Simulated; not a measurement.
# BCl+ (doublet): one geometry, many settings at distance B1–Cl2 = 1.752 Å

Aim: run BCl+ (doublet) at one geometry under a spread of methods and options, and see what each costs and gives.

The runs use an electronic-structure code, Gaussian basis; the settings change from run to run.

14 further runs of the same task are left out: 14 that didn't finish.

## Step 1: The geometry

The geometry derives from a PBE0/def2-TZVP stationary point (not a proven minimum). One bond is set to the value named and the two fragments are kept rigid.

2 atoms, charge 1, spin multiplicity 2.

Atoms are counted from 1 here; the program's logs count them from 0.

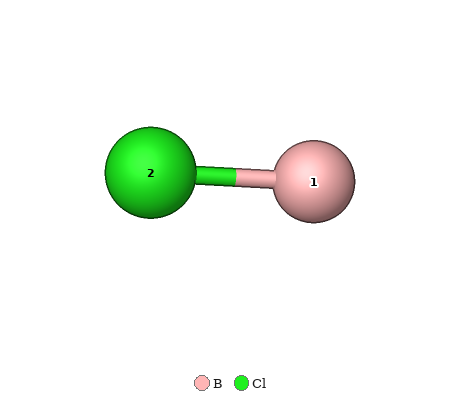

The geometry (boron pink, chlorine green); atoms are numbered from 1 in the order of the file.

## Step 2: CCSD(T) on UHF/6-31G

in.yaml

```yaml
crystal:
  periodic: [false, false, false]
  atoms:
    - {symbol: B, position_ang: [0.000000, 0.000000, 0.000000]}
    - {symbol: Cl, position_ang: [0.000000, 0.000000, 1.752000]}
basis:
  gaussian: {orbitals: 6-31G}
total_charge: 1
magnetization: {spin_polarized: true, initial_magnetization: 1}
hamiltonian: {pseudopotentials: {relativity: scalar}}
correlation: {method: ccsd_t, electrons: outside_noble_gas}
output: {forces: true}
```

Command:

```bash
> dft run in.yaml --threads 1 --pin off --events-out ev --progress --plain --max-ram 2393MiB
```

Standard output (excerpt; [...] marks lines left out):

```text
Functional definition: HF
  name "HF"
  cite "Fock, Z. Phys. 61, 126 (1930) doi:10.1007/BF01340294"
  parent pbe
[...]
266 factors; integrals over basis functions are off by at most 1.6e-4 eV
[...]
mean field -13197.10641667 eV, -484.9847154927 hartree, gradient 9.2e-6 eV, S^2 0.762912; 3 other end points of the search recorded, 0 dependent functions left out
determinant -13197.10641667 eV, -484.9847154927 hartree, with singles and doubles -13199.56995029 eV, -485.0752486832 hartree
determinant -13193.87730353 eV, -484.8660477733 hartree, with singles and doubles -13196.45021307 eV, -484.9606004552 hartree
6 core orbitals not correlated: weight in the atoms' cores, before any rotation towards them, 1.000 or more for the frozen orbitals, at most 0.000 for the correlated occupied ones
reference -13197.10641667 eV, -484.9847154927 hartree; 5, 4 occupied and 11, 12 virtual orbitals, 266 factors
second order -2.10542785 eV of doubles, -0.00000000 eV of singles
cycle   1  -2.46418892 eV  change   -6.6e-4 eV  update   1.4e-3
[...]
cycle   9  -2.46539363 eV  change    2.0e-6 eV  update   1.1e-6
perturbative correction -0.14850980 eV, -0.0054576346 hartree
[...]
Total energy: -13199.72032011 eV, -485.0807746721 hartree
Relativity: scalar
Atom 0 at     0.000000     0.000000     0.000000 Å, force    -0.000000     0.000000     1.943099 eV/Å
Atom 1 at     0.000000     0.000000     1.752000 Å, force     0.000000     0.000000    -1.943099 eV/Å
Dipole moment:    -0.000000     0.000000    -0.801766 e Å
```

It took 0.84 s on 1 thread of AMD EPYC 7R43, shared host.

From the report: ⟨S²⟩ of the determinant 0.763 (pure doublet: 0.75); correlation -2.6139 eV; T1 0.036; largest double amplitude 0.05.

## Step 3: CCSD on ROHF/6-31G

in.yaml

```yaml
crystal:
  periodic: [false, false, false]
  atoms:
    - {symbol: B, position_ang: [0.000000, 0.000000, 0.000000]}
    - {symbol: Cl, position_ang: [0.000000, 0.000000, 1.752000]}
basis:
  gaussian: {orbitals: 6-31G}
total_charge: 1
magnetization: {spin_polarized: false, initial_magnetization: 1}
correlation: {method: ccsd, electrons: outside_noble_gas}
```

Same command.

Standard output (excerpt; [...] marks lines left out):

```text
Functional definition: HF
  name "HF"
  cite "Fock, Z. Phys. 61, 126 (1930) doi:10.1007/BF01340294"
  parent pbe
[...]
266 factors; integrals over basis functions are off by at most 1.6e-4 eV
[...]
mean field -13162.88627997 eV, -483.7271486641 hartree, gradient 2.6e-6 eV, S^2 0.750000; 3 other end points of the search recorded, 0 dependent functions left out
[...]
determinant -13162.88627997 eV, -483.7271486641 hartree, with singles and doubles -13165.40453922 eV, -483.8196929846 hartree
determinant -13159.66457418 eV, -483.6087531602 hartree, with singles and doubles -13162.26325364 eV, -483.7042528689 hartree
6 core orbitals not correlated: weight in the atoms' cores, before any rotation towards them, 1.000 or more for the frozen orbitals, at most 0.000 for the correlated occupied ones
reference -13162.88627997 eV, -483.7271486641 hartree; 5, 4 occupied and 11, 12 virtual orbitals, 266 factors
second order -2.10737187 eV of doubles, -0.02223908 eV of singles
cycle   1  -2.51855460 eV  change   -3.0e-4 eV  update   1.0e-3
[...]
cycle   9  -2.51912828 eV  change    1.6e-6 eV  update   8.3e-7
Total energy: -13165.40540825 eV, -483.8197249209 hartree
```

Wall time 0.57 s (1 thread of AMD EPYC 7R43, shared host).

From the report: correlation -2.5191 eV; T1 0.043; largest double amplitude 0.05.

## Step 4: MRCISD+Q(relaxed)(3,8)/6-31G

in.yaml, as its differences from that of step 3:

```diff
@@ -9,2 +9,3 @@
 magnetization: {spin_polarized: false, initial_magnetization: 1}
-correlation: {method: ccsd, electrons: outside_noble_gas}
+correlation: {method: fic_mrcisd_q_relaxed, electrons: outside_noble_gas, active_space: {window: {electrons: 3, orbitals: 8}, states: [{multiplicity: 2, weights: [1, 1]}]}}
+accuracy: high
```

Launched as before.

Standard output (excerpt; [...] marks lines left out):

```text
Functional definition: HF
  name "HF"
  cite "Fock, Z. Phys. 61, 126 (1930) doi:10.1007/BF01340294"
  parent pbe
[...]
446 factors; integrals over basis functions are off by at most 3.9e-9 eV
[...]
mean field -13162.88644662 eV, -483.7271547883 hartree, gradient 5.6e-8 eV, S^2 0.750000; 3 other end points of the search recorded, 0 dependent functions left out
reference -13162.88644662 eV, -483.7271547883 hartree; 11, 10 occupied and 11, 12 virtual orbitals, 446 factors
state -13163.03124451 eV, -483.7324760128 hartree
state -13160.77088748 eV, -483.6494094238 hartree
contracted CI cycle   1: correlation -0.00000000 eV, -0.0000000000 hartree, residual 9.93e0 eV
contracted CI cycle   2: correlation -2.14460481 eV, -0.0788127732 hartree, residual 2.37e0 eV
contracted CI cycle   3: correlation -2.33596963 eV, -0.0858453003 hartree, residual 1.17e0 eV
[...]
contracted CI cycle   9: correlation -1.50415903 eV, -0.0552768248 hartree, residual 8.57e-3 eV
contracted CI cycle  10: correlation -1.50416100 eV, -0.0552768974 hartree, residual 3.63e-3 eV
contracted CI cycle  11: correlation -1.50416132 eV, -0.0552769089 hartree, residual 1.68e-3 eV
contracted CI cycle  12: correlation -1.50416139 eV, -0.0552769116 hartree, residual 8.46e-4 eV
contracted CI cycle  13: correlation -1.50416141 eV, -0.0552769122 hartree, residual 3.21e-4 eV
contracted CI cycle  14: correlation -1.50416141 eV, -0.0552769123 hartree, residual 1.22e-4 eV
contracted CI cycle  15: correlation -1.50416141 eV, -0.0552769123 hartree, residual 4.78e-5 eV
contracted CI cycle  16: correlation -1.50416141 eV, -0.0552769123 hartree, residual 2.11e-5 eV
contracted CI cycle  17: correlation -1.50416141 eV, -0.0552769123 hartree, residual 8.59e-6 eV
state -13160.77088748 eV, -483.6494094238 hartree; corrected -13162.32902207 eV, -483.7066698141 hartree
Total energy: -13163.99994394 eV, -483.7680750601 hartree
```

Run time: 6 s. Hardware: 1 thread of AMD EPYC 7R43, shared host.

From the report: 76 determinants; active occupations (of the averaged states) 1.47, 1.38, 0.09, 0.03, 0.03, 0.00, 0.00, 0.00.

## Step 5: CCSDT on UHF/6-31G

in.yaml

```yaml
crystal:
  periodic: [false, false, false]
  atoms:
    - {symbol: B, position_ang: [0.000000, 0.000000, 0.000000]}
    - {symbol: Cl, position_ang: [0.000000, 0.000000, 1.752000]}
basis:
  gaussian: {orbitals: 6-31G}
total_charge: 1
magnetization: {spin_polarized: true, initial_magnetization: 1}
correlation: {method: ccsdt, electrons: all, diis_vectors: 2}
output: {forces: true}
```

The command is unchanged.

Standard output (excerpt; [...] marks lines left out):

```text
Functional definition: HF
  name "HF"
  cite "Fock, Z. Phys. 61, 126 (1930) doi:10.1007/BF01340294"
  parent pbe
[...]
440 factors; integrals over basis functions are off by at most 6.5e-8 eV
[...]
mean field -13162.93678436 eV, -483.7290046663 hartree, gradient 9.5e-6 eV, S^2 0.762904; 3 other end points of the search recorded, 0 dependent functions left out
determinant -13162.93678436 eV, -483.7290046663 hartree, with singles and doubles -13165.49677269 eV, -483.8230825022 hartree
determinant -13159.68350106 eV, -483.6094487102 hartree, with singles and doubles -13162.35548074 eV, -483.7076421523 hartree
reference -13162.93678436 eV, -483.7290046663 hartree; 11, 10 occupied and 11, 12 virtual orbitals, 440 factors
second order -2.21377379 eV of doubles, -0.00000000 eV of singles
cycle   1  -2.28204891 eV  change   -6.8e-2 eV  update   1.2e-1
[...]
cycle  27  -2.75211715 eV  change    2.1e-9 eV  update   1.5e-6
[...]
Total energy: -13165.68890152 eV, -483.8301431062 hartree
Atom 0 at     0.000000     0.000000     0.000000 Å, force     0.000000    -0.000000     1.856310 eV/Å
Atom 1 at     0.000000     0.000000     1.752000 Å, force    -0.000000     0.000000    -1.856310 eV/Å
Dipole moment:     0.000000    -0.000000    -0.793774 e Å
```

Run time: 59 s. Hardware: 1 thread of AMD EPYC 7R43, shared host; peak memory 0.5 GiB.

From the report: ⟨S²⟩ of the determinant 0.763 (pure doublet: 0.75); correlation -2.7521 eV; T1 0.022; largest double amplitude 0.06.

## Step 6: The runs in one table

Where basis and cores are those of an earlier FCI/6-31G run (-13165.5805 eV), and the state is the same kind, the miss against it is given.

```tsv
level	correlated	functions	energy (eV)	from FCI (meV)	time
CCSD(T) on UHF/6-31G (relativity set)	outside noble gas	22	-13199.7203		0.84 s
CCSD on ROHF/6-31G	outside noble gas	22	-13165.4054	175.1	0.57 s
MRCISD+Q(relaxed)(3,8)/6-31G (mean of several states)	outside noble gas	22	-13163.9999		6 s
CCSDT on UHF/6-31G	all	22	-13165.6889		59 s
```

## Step 7: Outcome

```
quantity                       value
    runs                           4
quickest  CCSD on ROHF/6-31G, 0.57 s
 slowest    CCSDT on UHF/6-31G, 59 s
```

What this shows: Total energies in different bases, with other cores or another treatment of relativity can't be set against each other. CCSDT on UHF/6-31G took 104 times as long as CCSD on ROHF/6-31G; the jobs differ in more than the method.
